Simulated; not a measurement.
# AlHSF₂: single-point calculation

System: AlHSF₂.
Method: RKS PBE0-D4/def2-TZVPP.

The geometry comes from this level: PBE0-D4/def2-TZVP.

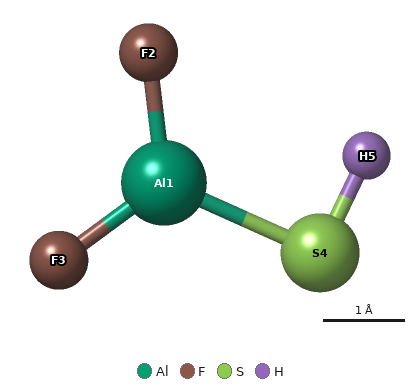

Fig. 1: The structure as given in the input (ball-and-stick view, seen on its broad side; atoms are numbered from 1 in the order of the input). Sticks mark near contacts.

### The input
```yaml
crystal:
  periodic: [false, false, false]
  atoms:
    - {symbol: Al, position_ang: [-1.441628, 0.245476, 0.422393]}
    - {symbol: F, position_ang: [-1.378079, -0.813845, -0.824714]}
    - {symbol: F, position_ang: [-1.428069, 1.850601, 0.109533]}
    - {symbol: S, position_ang: [-1.542512, -0.445314, 2.458889]}
    - {symbol: H, position_ang: [-1.520983, -1.731277, 2.062665]}
basis:
  gaussian: {orbitals: def2-TZVPP}
hamiltonian: {xc: pbe0, dispersion: d4}
output: {orbitals: {seedname: orbitals}}
```

Run on 8 threads of Intel Xeon, 31 GiB of memory available, shared host.

Run as:
```bash
dft run in.yaml --threads 8 --pin off --events-out ev --progress --plain --max-ram 19148MiB
```

### Output
```
Functional definition: PBE0
  name "PBE0"
  cite "Adamo & Barone, J. Chem. Phys. 110, 6158 (1999) doi:10.1063/1.478522"
  cite "Perdew, Burke & Ernzerhof, Phys. Rev. Lett. 77, 3865 (1996) doi:10.1103/PhysRevLett.77.3865"
  parent pbe
  parameter a = 0.25
  parameter kappa = 0.804
  parameter beta = 0.06672455060314922
  exchange = (1 - a)*pbe_x(kappa = kappa, mu = beta*pi^2/3) + a*exact_x
  correlation = pbe_c(beta = beta)
986 factors; their error is unknown
mean field evaluation 1: about -22874.6644 eV, gradient 5.3e1 eV
mean field evaluation 2: about -22868.1621 eV, gradient 8.8e1 eV
mean field evaluation 4: about -22878.7422 eV, gradient 1.6e0 eV
mean field evaluation 8: about -22878.7490 eV, gradient 2.0e-2 eV
mean field evaluation 16: about -22878.7885 eV, gradient 5.9e-5 eV
mean field -22878.78845823 eV, -840.7799680403 hartree, gradient 5.9e-5 eV, S^2 0.000000; 0 other end points of the search recorded, 0 dependent functions left out
reference -22878.78848594 eV, -840.7799690586 hartree; 24, 24 occupied and 136, 136 virtual orbitals, 986 factors
Total energy: -22878.87003380 eV, -840.7829658870 hartree
```

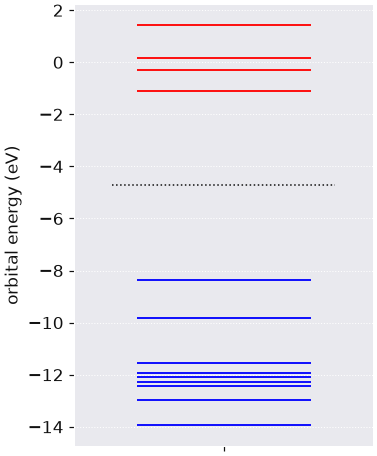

Fig. 2: Orbital energies near the frontier; the dotted line parts filled from empty levels, and levels within 0.02 eV of each other stand side by side. Highest filled −8.36 eV, lowest empty −1.09 eV, 7.27 eV apart.

### Summary

| quantity | value |
| --- | --- |
| outcome | converged |
| total energy | −22878.8700 eV |
| mean-field energy | −22878.7885 eV |
| dispersion energy | −0.0815 eV |
| SCF solution under orbital rotations | stable |
| HOMO | −8.36 eV |
| LUMO | −1.09 eV |
| peak memory | 0.53 GiB |

Time and hardware: the PBE0-D4/def2-TZVPP run behind this (5 atoms in its input) took 0.4 s of wall time on 8 threads of Intel Xeon 6975P-C. The machine was shared, so the time is rough. The program was a development build.
